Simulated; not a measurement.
# Infrared lines of CsCl

CsCl in the cubic space group Pm3̄m, with a = 4.203 Å. The modes were computed with PBE by linear response (a plane-wave cutoff of 789 eV and 6 × 6 × 6 k-points), at the computed lattice constants. Each line is drawn with a width of 4 cm⁻¹, chosen for the plot; the lines are those of transverse modes, and the longitudinal ones of polar modes lie higher.

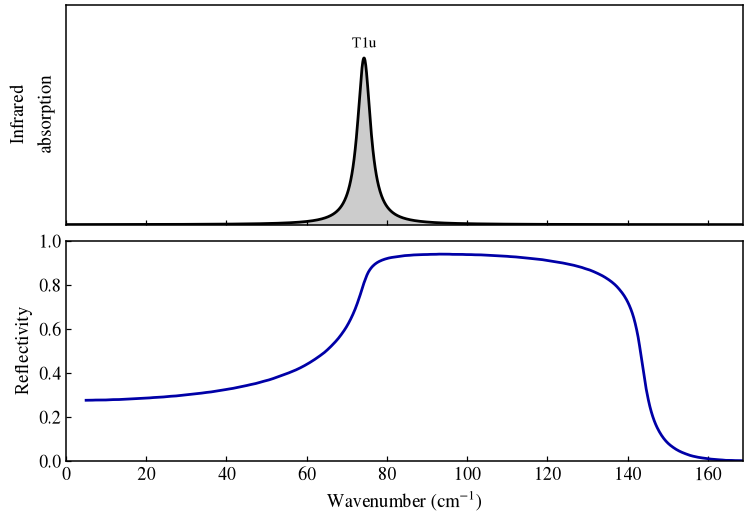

With two atoms in the primitive cell there are 3 optical modes. The two transverse ones lie at 74.3 cm⁻¹; the longitudinal one is lifted by its electric field. The vibrations raise the dielectric constant from 2.74 (electrons alone) to 10.23. By the Lyddane–Sachs–Teller relation the longitudinal partner of the single infrared mode then lies at 143 cm⁻¹. More than 80 % of the light is reflected from about 75 to 135 cm⁻¹: the reststrahlen band. The reflectivity treats each mode as an oscillator whose damping is assumed to be 2 % of its frequency.

The run (DFPT phonons, PBE, CsCl, 2 atoms, k-mesh 6×6×6, cutoff 789.1 eV) took 47 s on 4 threads of Intel Xeon at 2.50GHz (Skylake/Cascade Lake), shared host.
